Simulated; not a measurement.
# Relaxation around Ge on the Al site in AlH₃

Ge on the Al site in AlH₃, a crystal with space group Fd3̄m: charge state −1, in a supercell of 128 atoms. The atoms were relaxed with LDA.

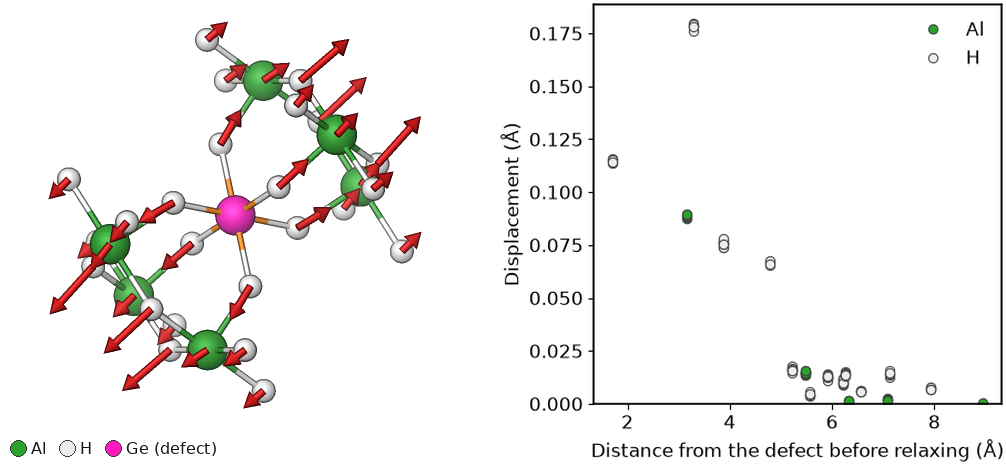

Left: the surroundings of the defect before relaxing, with arrows 8 times as long as the displacements. Right: how far each other atom moves.

The nearest neighbours of the Ge atom are six H. Their distance from it grows from 1.71 to 1.80 Å on average. The largest displacement of another atom is 0.18 Å; beyond 6.3 Å, half the shortest distance between a defect and its periodic image, no atom moves by more than 0.02 Å.

Cost of the run (relaxation of atoms, LDA, Al31GeH96, 128 atoms, charge -1, k-mesh 1×1×1, cutoff 420 eV): 60 s of wall time on 2 threads of Arm Neoverse V2, shared host.
